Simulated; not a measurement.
System: Cs2PtC2.

The calculation's input:

```
crystal:
  lattice:
    - [5.630100162, 0.0, 0.0]
    - [-2.815050081, 4.8758097662, 0.0]
    - [0.0, 0.0, 5.2294]
  atoms:
    - { symbol: Cs, position: [0.3333333333, 0.6666666667, 0.2683] }
    - { symbol: Cs, position: [0.6666666667, 0.3333333333, 0.7317] }
    - { symbol: Pt, position: [0.0, 0.0, 0.0] }
    - { symbol: C, position: [0.0, 0.0, 0.3795] }
    - { symbol: C, position: [0.0, 0.0, 0.6205] }
basis:
  ecutwfc: 420
kpoints:
  mp_grid: { grid: [9, 9, 8] }
hamiltonian:
  xc: pbesol
scf:
  occupations: { method: gaussian, width: 0.05 }
output:
  forces: true
  stress: true
  eigenvalues: true
  write_density: true
  write_potential: true
  elf: true
  volumetric_format: npy
```

Run with:

```sh
dft run input.yaml --threads 1 --pin off --max-ram 1536MiB --backend cpu --events-out ev --progress --plain --runs-dir out
```

Below, planes, directions and counts refer to the conventional cell (a = 5.63 Å, b = 5.63 Å, c = 5.23 Å, α = 90.00°, β = 90.00°, γ = 120.00°).

Space group P-3m1; not relaxed (largest force 1.2 eV/Å).

All numbers below come from DFT PBEsol, scalar-relativistic, plane waves, PAW.

Q: What will maps of the valence pseudo-density and electron localisation function show?

A: C–C (1.26 Å): the density is about 2.6 e/Å³ at the midpoint; the ELF peaks at about 0.85 between the atoms.
Pt–C (1.98 Å): the density is about 1.1 e/Å³ at the midpoint; the ELF peaks at about 0.90 in the valence shell of C, 0.5 Å from its nucleus, and is about 0.30 at the midpoint.
Cs–C (3.30 Å): ρ is about 0.09 e/Å³ halfway; the ELF is about 0.05 at the midpoint (no shared electron pair shows on this line).
Cs–C (3.74 Å): ρ at the midpoint is about 0.06 e/Å³; the ELF is about 0.05 at the midpoint: no localised pair shows between them.

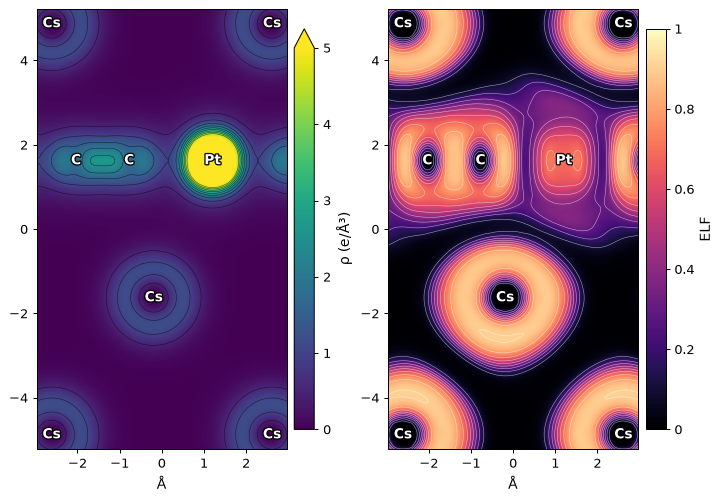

Computed valence pseudo-density and electron localisation function on the (110) plane of the conventional cell, in this order. 

Core electrons are frozen (PAW), and the valence fields are smoothed inside the atomic spheres.

Timing: the PBEsol single point behind this (5 atoms in its input) took 48 s (wall time) on one thread of Arm Neoverse N1. The host was shared with other jobs. The program was a development build.
